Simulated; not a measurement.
Single-point calculation of CrWN2 (part 1 of 2)

- system: CrWN2 (R3m, 4 atoms in the cell)
- method: DFT, LDA, PAW with the program's default frozen-core files, scalar-relativistic, spin-polarised

The structure derives from a Materials Project entry. It belongs to a series of runs on one base structure; here: collinear moments, PAW files. Figures and captions count atoms from 1; the log counts them from 0 in places.

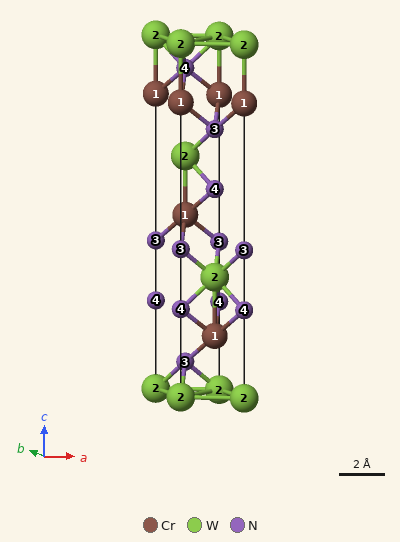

**Figure 1.** The structure as given in the input (ball-and-stick view of the cell 3 times as large as that of the calculation, set on its symmetry axes, seen slightly off an axis; atoms are numbered from 1 in the order of the input). An atom can appear more than once, as a periodic image.

The input
```yaml
crystal:
  lattice:
    - [1.4284568561, 0.8247199504, 5.3295469576]
    - [-1.4284568561, 0.8247199504, 5.3295469576]
    - [0.0, -1.6494399008, 5.3295469576]
  atoms:
    - { symbol: Cr, position: [0.167906, 0.167906, 0.167906], spin: 3.0 }
    - { symbol: W, position: [0.001612, 0.001612, 0.001612] }
    - { symbol: "N", position: [0.583049, 0.583049, 0.583049] }
    - { symbol: "N", position: [0.752632, 0.752632, 0.752632] }
magnetization:
  spin_polarized: true
kpoints:
  mp_grid: { grid: [10, 10, 10] }
scf:
  occupations: { method: fermi_dirac, width: 0.03 }
  lower_state_search: "off"
hamiltonian:
  xc: lda
  pseudopotentials: { kind: paw }
output:
  forces: true
  stress: true
  eigenvalues: true
```

Run on 2 threads of Arm Neoverse V1, 24 GiB of memory available, shared host.

Command:
```bash
dft run input.yaml --threads 2 --pin off --max-ram 4096MiB --backend cpu --events-out ev --progress --plain --runs-dir out
```

Log
```
basis.fft_grid_basis auto: the FFT boxes are laid along the combinations [[1, 0, -1], [0, 1, -1], [0, 0, 1]] of the cell's own vectors, 2.857, 2.857 and 5.579 Å long. The dense box has 20×20×40 points. Along the cell's own vectors, as sized, it would have 40×40×40, 4.00 times as many. Of the 6 symmetry operations that the crystal satisfies within crystal.symmetry.tolerance (time reversal apart; of a slab, those that keep its plane) the dense box along the cell's own vectors carries 6, and the one as laid loses 4 of those. basis.fft_grid_basis: typed keeps the cell's own vectors: state it where this run's energies or levels are differenced outside the engine with another run's, or held beside a run that keeps those vectors.
Engine: dft, aarch64-unknown-linux-gnu
Pseudopotentials: kind: paw
Pseudopotential: Cr, paw, valence charge 14, recommended cutoff 420 eV (normal), Cr.paw
Pseudopotential: W, paw, valence charge 14, recommended cutoff 420 eV (normal), W.paw
Pseudopotential: N, paw, valence charge 5, recommended cutoff 420 eV (normal), N.paw
Functional definition: SPW92
  exchange = slater_x
  correlation = pw_c
Crystal: 4 atoms, lattice volume = 37.672 Å³
Basis set: ecut = 420 eV, 749 PW (Γ), FFT grids on a1−a3, a2−a3, a3
Bands: 25, of which v1, the nominal top of the filled ones, is band 19 counted from 1 (18 counted from 0)
Symmetry: 6 space group operations
Space group: R3m (ITA 160), of the structure as read, at distance tolerance 3.4e-5 Å
Magnetic group: BNS 160.65 (UNI 1295), of the structure as read, at distance tolerance 3.4e-5 Å
k-points: 116 of 1000 (time reversal used)
Non-local potential: Cr, projectors of the file, l = 0: 3, l = 1: 2, l = 2: 3, l = 3: 1
Non-local potential: W, projectors of the file, l = 0: 3, l = 1: 2, l = 2: 2, l = 3: 1
Non-local potential: N, projectors of the file, l = 0: 2, l = 1: 2, l = 2: 1
PAW form: soft (Blöchl's): semilocal exchange-correlation on the pseudo side does not see the compensation charge
PAW frozen core: Cr, regenerated for the run's functional, and the local potential with it (the file was generated under x = pbe(κ = 0.804, μ = 0.2195149727645171), c = pbe(β = 0.06672455060314922))
PAW frozen core: W, regenerated for the run's functional, and the local potential with it (the file was generated under x = pbe(κ = 0.804, μ = 0.2195149727645171), c = pbe(β = 0.06672455060314922))
PAW frozen core: N, regenerated for the run's functional, and the local potential with it (the file was generated under x = pbe(κ = 0.804, μ = 0.2195149727645171), c = pbe(β = 0.06672455060314922))
PAW one-centre angular grid: Cr, 590 points (default); XC on 64 Gauss nodes
PAW one-centre angular grid: W, 590 points (default); XC on 64 Gauss nodes
PAW one-centre angular grid: N, 110 points (default); XC on 64 Gauss nodes
Initial density: superposition of atomic densities (chi_scale 0.1, normalization cell, long waves kept (reshape's long-wave potential 0.35 eV rms))
Starting moments: Σ|m| = 3 μB on 1 of 4 sites
Initial wavefunctions: pseudopotential atomic-orbital guess
Functional: x = slater, c = lda
```

The run behind this (4 atoms in its input) needed 2.3 min of wall time on 2 threads of Arm Neoverse V1. The machine was shared with other jobs. The program was a development build.
